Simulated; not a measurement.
# ZrCl₄: crystal structure

ZrCl₄ in the monoclinic space group P2/c, a = 6.309 Å, b = 7.340 Å, c = 6.216 Å and β = 109.1°. This is the relaxed structure, by r²SCAN with rVV10 dispersion.

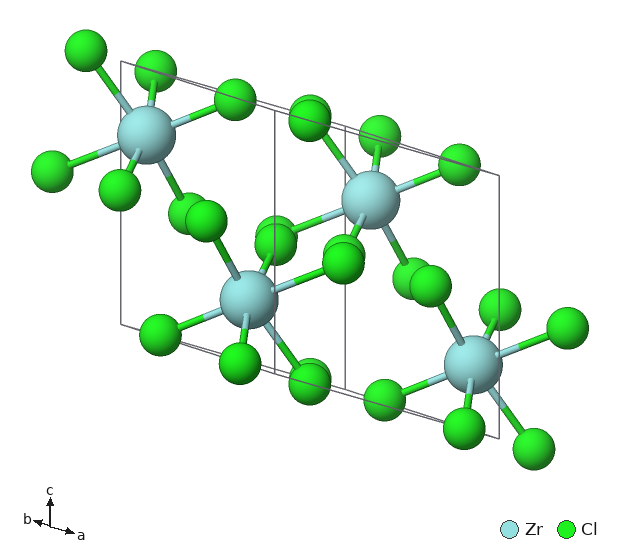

Thin lines mark the conventional cell. Atoms beyond the cell are drawn where they complete the neighbours of those inside.

Around each Zr lie six Cl, two at 2.32 Å and four at 2.50–2.67 Å. The bonds drawn link the atoms into chains.

With 2 formula units in a cell of 272.0 Å³ the density is 2.85 g/cm³.

Cost of the run (cell relaxation, r2SCAN+rVV10, ZrCl4, 10 atoms, k-mesh 4×4×4, cutoff 500 eV): 70 s of wall time on 8 threads of Arm Neoverse V2, shared host.
